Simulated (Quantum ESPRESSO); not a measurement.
# The Ti K edge of Ti₂C

Ti₂C, trigonal, space group R3̄m (No. 166), with a = 3.081 Å and c = 14.441 Å. The nearest neighbours of the Ti atom in question are three C at 2.11 Å. Quantum ESPRESSO's XSpectra gave the spectrum, with LDA and dipole transitions into the empty bands. One of the 12 atoms of the repeated cell carries a core hole, and the excited electron sits in the lowest empty state. Each line is drawn as a Lorentzian of 0.47 eV half width that widens to 1.75 eV at 25 eV.

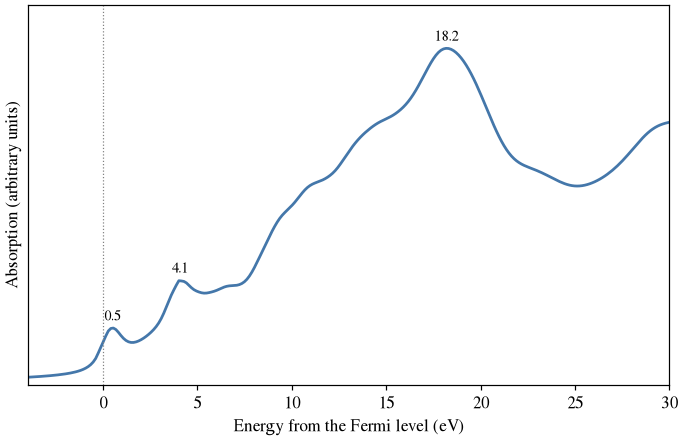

Since the electron starts in a 1s level, only empty states of p character at the Ti atom show. The curve peaks 18.2 eV above the Fermi level; further maxima stand at 0.5 eV and 4.1 eV (17 % and 31 % of its height). The weak maxima at 0.5 and 4.1 eV lie ahead of the main rise: p character mixed into the empty Ti 3d bands. It climbs through half its greatest height at 9.4 eV. Quadrupole transitions into the 3d states, which add to the pre-edge, are left out. The holes repeat every 6.0 Å, close enough that they may still act on each other. The run says nothing on whether this crystal structure is the stable one.

Unless a measurement is named, the values are calculated.

What the underlying runs cost (LDA, Ti2C, cutoff 40 Ry), all on 4 MPI ranks of Arm Neoverse V1, shared host:

| program | run | atoms | k-mesh | core hole | wall time |
| --- | --- | --- | --- | --- | --- |
| Quantum ESPRESSO's pw.x | SCF | 3 | 10×10×10 | – | 20 s |
| Quantum ESPRESSO's pw.x | SCF | 12 | 5×5×5 | XCH | 52 s |
| Quantum ESPRESSO's xspectra.x | absorption spectrum | 12 | 5×5×5 | XCH | 2.6 min |

Each time is that of one step. Some steps read the files of earlier runs, which need not all be listed here.

[This study's Quantum ESPRESSO runs used version 7.5.]
